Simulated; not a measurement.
Si: single-point calculation

- system: Si (slab, 4 atoms in the cell)
- method: DFT LDA, scalar-relativistic, plane waves, PAW, PAW set soft_1, no spin polarisation

The structure derives from an entry of the Crystallography Open Database. Figures and captions count atoms from 1; the log counts them from 0 in places.

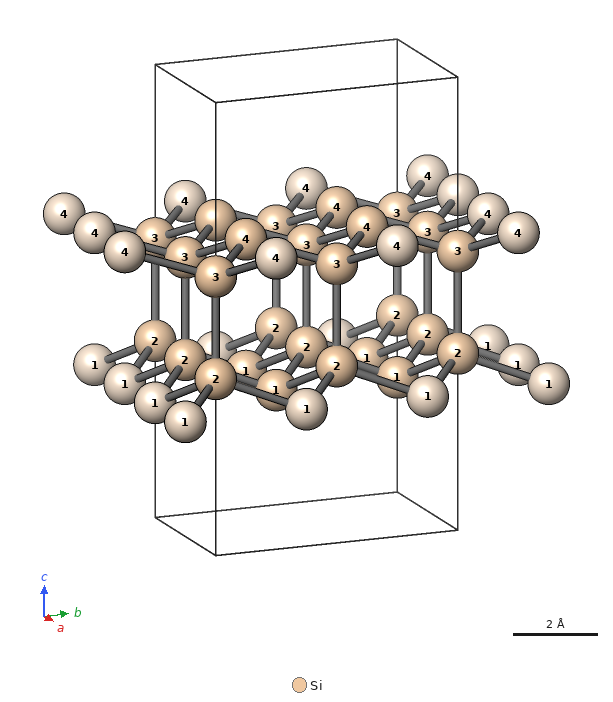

The structure as given in the input (ball-and-stick view of the 2 × 2 repeat of the cell, with the vacuum cut short, seen slightly off an axis; neighbours outside the cell are drawn fainter; atoms are numbered from 1 in the order of the input). An atom can appear more than once, as a periodic image. Near neighbours in the periodic cell (some may lie outside the picture): Si has 3 Si at 2.30 to 2.34 Å; Si has 4 Si at 2.30 to 2.46 Å.

Input:
```yaml
crystal:
  lattice:
    - [3.8195065206, 0.0, 0.0]
    - [-1.9097532603, 3.3077896768, 0.0]
    - [0.0, 0.0, 19.3772904594]
  atoms:
    - { symbol: Si, position: [0.3333333333, 0.6666666667, 0.2064272096] }
    - { symbol: Si, position: [0.0, 0.0, 0.2466626339] }
    - { symbol: Si, position: [0.0, 0.0, 0.3734220759] }
    - { symbol: Si, position: [0.6666666667, 0.3333333333, 0.4065217723] }
basis:
  ecutwfc: 420
kpoints:
  mp_grid: { grid: [9, 9, 1] }
hamiltonian:
  xc: lda
  pseudopotentials: { kind: paw, paw: { folder: soft_1 } }
scf:
  occupations: { method: gaussian, width: 0.05 }
output:
  forces: true
  eigenvalues: true
efield:
  axis: 3
  dipole_correction: true
  ramp_width: 0.04
```

Hardware: 1 thread of Arm Neoverse V1, 24 GiB of memory available, shared host.

Launch command:
```bash
dft run input.yaml --threads 1 --pin off --max-ram 3072MiB --backend cpu --events-out ev --progress --plain --runs-dir out
```

The program's output:
```
Warning: [file] the record states the generating functional pbe (its physics header spells it `PBE`), which answers neither for hamiltonian.xc's functional nor for the lda family's — results may be inconsistent (PPs are generated against a specific XC)
Engine: dft, aarch64-unknown-linux-gnu
Pseudopotentials: kind: paw
Pseudopotential: Si, paw, valence charge 4, recommended cutoff 420 eV (normal), [file]
Functional definition: SPW92
  exchange = slater_x
  correlation = pw_c
Crystal: 4 atoms, lattice volume = 244.815 Å³
Basis set: ecut = 420 eV, 4793 PW (Γ)
Bands: 12, of which v1, the nominal top of the filled ones, is band 8 counted from 1 (7 counted from 0)
Symmetry: 6 space group operations
Space group: P3m1 (ITA 156), of the structure as read, at distance tolerance 6.3e-5 Å
k-points: 12 of 81 (time reversal used)
Non-local potential: Si, projectors of the file, l = 0: 2, l = 1: 2, l = 2: 1
PAW form: soft (Blöchl's): semilocal exchange-correlation on the pseudo side does not see the compensation charge
PAW frozen core: Si, regenerated for the run's functional, and the local potential with it (the file was generated under x = pbe(κ = 0.804, μ = 0.2195149727645171), c = pbe(β = 0.06672455060314922))
PAW one-centre angular grid: Si, 110 points (default); XC on 64 Gauss nodes
Initial density: superposition of atomic densities (neutral atoms: chi_scale 0, normalization atom)
Initial wavefunctions: pseudopotential atomic-orbital guess
Functional: x = slater, c = lda
SCF iter   1: F=—  HF=-2432.963342 eV  |F-HF|=—  |Δ(HF+E_count)|=         —  Δρ=2.50e-2  dr2=2.13e0  ethr=3.10e-3  p=0.000 e·Å  D=3.60e-8 V/Å  ΔV_dip=-0.00 eV  dr2_dipole=2.34e-2  V_vac-E_F(+/−)=6.43/6.43 eV  ⟨swp⟩=10.1  Hψ=1427  notcnv=0
efield: sawtooth ramp at fractional position 0.7865 (placed from the atoms, in the widest stretch of the axis that holds none; the zero of the levels goes with the place), width 0.0400; the density the first Hamiltonian is built on has a dipole p = 0.000 e·Å; the dipole correction subtracts the counter field D = 3.60e-8 V/Å, which shifts the + side's vacuum level by -0.00 eV against the − side's; the planar-averaged density in the ramp window peaks in size at 1.3e-7 e/Å³
preconditioner: auto → LDOS  [insulator: Δε(μ)=0.282 eV  Ē_g=7.440 eV  σ=0.050 eV  W_gap=0.77  n_scr=10 (ndim 8)  ℏωp=9.5 eV  f_vac=0.550  D(μ)=1.93/eV (n_scr^D=6)  ε∞_Penn≈2.6  β→1.0]
SCF iter   2: F=—  HF=-2432.340185 eV  |F-HF|=—  |Δ(HF+E_count)|=   6.23e-1  Δρ=7.10e-3  dr2=1.77e-1  ethr=3.10e-3  p=0.020 e·Å  D=1.50e-2 V/Å  ΔV_dip=-0.29 eV  dr2_dipole=1.98e-2  V_vac-E_F(+/−)=5.05/5.34 eV  ⟨swp⟩=3.0  Hψ=431  notcnv=0
SCF iter   3: F=—  HF=-2432.311658 eV  |F-HF|=—  |Δ(HF+E_count)|=   2.85e-2  Δρ=1.88e-3  dr2=3.32e-2  ethr=1.10e-3  p=0.010 e·Å  D=7.23e-3 V/Å  ΔV_dip=-0.14 eV  dr2_dipole=4.34e-3  V_vac-E_F(+/−)=5.08/5.22 eV  ⟨swp⟩=3.2  Hψ=340  notcnv=0
SCF iter   4: F=—  HF=-2432.304974 eV  |F-HF|=—  |Δ(HF+E_count)|=   6.68e-3  Δρ=4.17e-4  dr2=2.04e-3  ethr=2.07e-4  p=0.011 e·Å  D=8.19e-3 V/Å  ΔV_dip=-0.16 eV  dr2_dipole=1.22e-5  V_vac-E_F(+/−)=5.05/5.21 eV  ⟨swp⟩=3.1  Hψ=301  notcnv=0
SCF iter   5: F=—  HF=-2432.304607 eV  |F-HF|=—  |Δ(HF+E_count)|=   3.67e-4  Δρ=1.54e-4  dr2=1.60e-4  ethr=1.28e-5  p=0.010 e·Å  D=7.76e-3 V/Å  ΔV_dip=-0.15 eV  dr2_dipole=3.85e-5  V_vac-E_F(+/−)=5.00/5.15 eV  ⟨swp⟩=2.2  Hψ=238  notcnv=0
SCF iter   6: F=—  HF=-2432.304610 eV  |F-HF|=—  |Δ(HF+E_count)|=   3.41e-6  Δρ=6.52e-5  dr2=2.04e-5  ethr=1.00e-6  p=0.010 e·Å  D=7.06e-3 V/Å  ΔV_dip=-0.14 eV  dr2_dipole=1.08e-6  V_vac-E_F(+/−)=4.99/5.12 eV  ⟨swp⟩=2.2  Hψ=230  notcnv=0
SCF iter   7: F=—  HF=-2432.304624 eV  |F-HF|=—  |Δ(HF+E_count)|=   1.37e-5  Δρ=1.96e-5  dr2=2.51e-6  ethr=1.27e-7  p=0.009 e·Å  D=6.90e-3 V/Å  ΔV_dip=-0.13 eV  dr2_dipole=2.49e-7  V_vac-E_F(+/−)=4.98/5.12 eV  ⟨swp⟩=2.7  Hψ=241  notcnv=0
SCF iter   8: F=-2432.304624 eV  HF=-2432.304624 eV  |F-HF|=1.34e-8  |Δ(HF+E_count)|=   2.82e-7  Δρ=3.92e-6  dr2=6.19e-8  ethr=6.25e-10  p=0.009 e·Å  D=6.79e-3 V/Å  ΔV_dip=-0.13 eV  dr2_dipole=2.46e-11  V_vac-E_F(+/−)=4.98/5.12 eV  ⟨swp⟩=6.9  Hψ=990  notcnv=0
SCF 1 converged in 8 iterations: F = -2432.304624 eV  dr2 = 6.19e-8
  greatest PAW one-centre occupation: 0.662 electrons in one spin orbital (limit 2), on the Si atom at site 0 (counted from 0), in its partial waves of l = 0
SCF converged after 8 iterations
Free energy (F): -2432.304624 eV
Harris-Foulkes:  -2432.304624 eV  (|F-HF|=1.34e-8)
Internal energy: -2432.302420 eV  (E = F + TS)
E sigma→0 (E₀):  -2432.303522 eV
Entropy (-TS):   -0.002204 eV (-0.551 meV/atom)
Fermi energy:    -1.469463 eV
Dipole field:    D = 0.006780 V/Å  (p = 0.009173 e·Å, saw-weighted, corrected)
Work function:   Φ+ = 4.9840 eV   Φ− = 5.1153 eV
Levels:          The Fermi level and band energies are counted from a zero that moves with the ramp; work functions are not
--- Per-component energies (eV) ---
  E_band       = -97.614310
  E_kinetic    = 158.876335
  E_local      = -2937.348647  (includes V_loc(G=0)·N_el)
  E_nonlocal   = 95.721287
  E_hartree    = 1390.739831
  E_xc         = -221.581769
  E_vxc        = -188.885672  (∫ρ·V_xc dr)
  E_paw        = -1939.168406  (= ΣΔE_a)
  E_vpaw       = -7.450979  (= ΣTr[D̂ρ^β])
  E_aug_tail   = 0.000151  (compensation charges beyond the density's cutoff)
  E_efield     = 0.000031  (sawtooth field / dipole correction)
  E_vefield    = -0.003688  (∫n·V_field dr)
  E_ewald      = 1020.121443
  E_core_change = 0.337323  (= ΣΔE_core)
  E_smearing   = -0.002204  (= −TS)
  E_closure    = -0.000000  (closes the sum)
  Σ components = -2432.304624   (vs F -2432.304624, Δ=0.00e0)
--- Forces (eV/Å), atoms counted from 1 ---
  atom   1  Si     0.00000000    -0.00000000     0.62243659
  atom   2  Si    -0.00000000     0.00000000    -0.62448435
  atom   3  Si     0.00000000    -0.00000000     0.00324664
  atom   4  Si    -0.00000000     0.00000000    -0.00147555
  max |Σ_I F_I| component: 2.77e-4 eV/Å
--- Band table (eV; the first three rows and the last of 12) ---
  k-point 0: bands = ["-12.8155", "-11.6128", "-6.4561", "-2.9003", "-2.3160", "-2.3160", "-1.5728", "-1.5728", "-0.2103", "0.9610", "1.4557", "1.8412"]
  k-point 1: bands = ["-12.6695", "-11.4663", "-6.3857", "-3.3652", "-2.9249", "-2.6059", "-2.4355", "-1.7982", "-0.0638", "1.2562", "1.5899", "2.2521"]
  k-point 2: bands = ["-12.2383", "-11.0339", "-6.4005", "-4.8580", "-4.2727", "-3.1415", "-2.3214", "-2.2728", "-0.4487", "0.7961", "1.2570", "3.1146"]
  k-point 11: bands = ["-9.9175", "-8.9704", "-8.5835", "-8.1182", "-5.6560", "-5.2433", "-3.6487", "-1.5209", "-1.4736", "1.7794", "2.4804", "2.5236"]
```

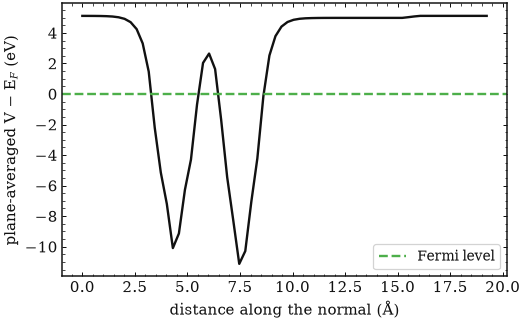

Plane average of the electrostatic potential energy of an electron across the cell, from the Fermi level. The vacuum level lies 4.98 eV above the Fermi level on the upper side and 5.12 eV on the lower.

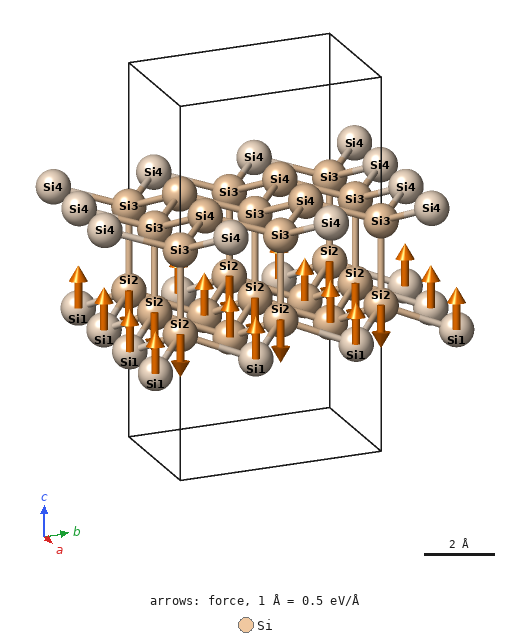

Forces on the atoms as orange arrows (ball-and-stick view of the 2 × 2 repeat of the cell, with the vacuum cut short, seen slightly off an axis; neighbours outside the cell are drawn fainter; atoms are numbered from 1 in the order of the input); the smallest are left out. The largest act on Si1, Si2 (0.62 eV/Å). The geometry is not a stationary point of this energy.

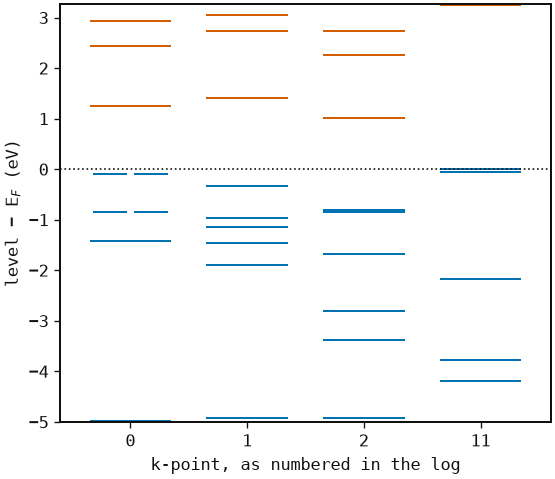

Kohn–Sham levels near the Fermi level (dotted) at the few k-points that the log prints; levels within 0.02 eV of each other stand side by side. The system is metallic on the full mesh.

Key numbers:

```json
{"quantity": "outcome", "value": "converged"}
{"quantity": "electrons treated", "value": "16"}
{"quantity": "free energy", "value": "−2432.3046 eV"}
{"quantity": "work function, top face", "value": "4.98 eV"}
{"quantity": "work function, bottom face", "value": "5.12 eV"}
{"quantity": "Fermi energy", "value": "−1.469 eV"}
{"quantity": "gap on the k-point mesh", "value": "0.03 eV by band count, under the smearing"}
{"quantity": "work function (upper face)", "value": "4.98 eV"}
{"quantity": "largest force (length of the vector)", "value": "0.624 eV/Å"}
{"quantity": "wall time", "value": "4 s"}
{"quantity": "peak memory", "value": "0.31 GiB"}
```

Notes:

The program warns: the PAW datasets were made with another functional.
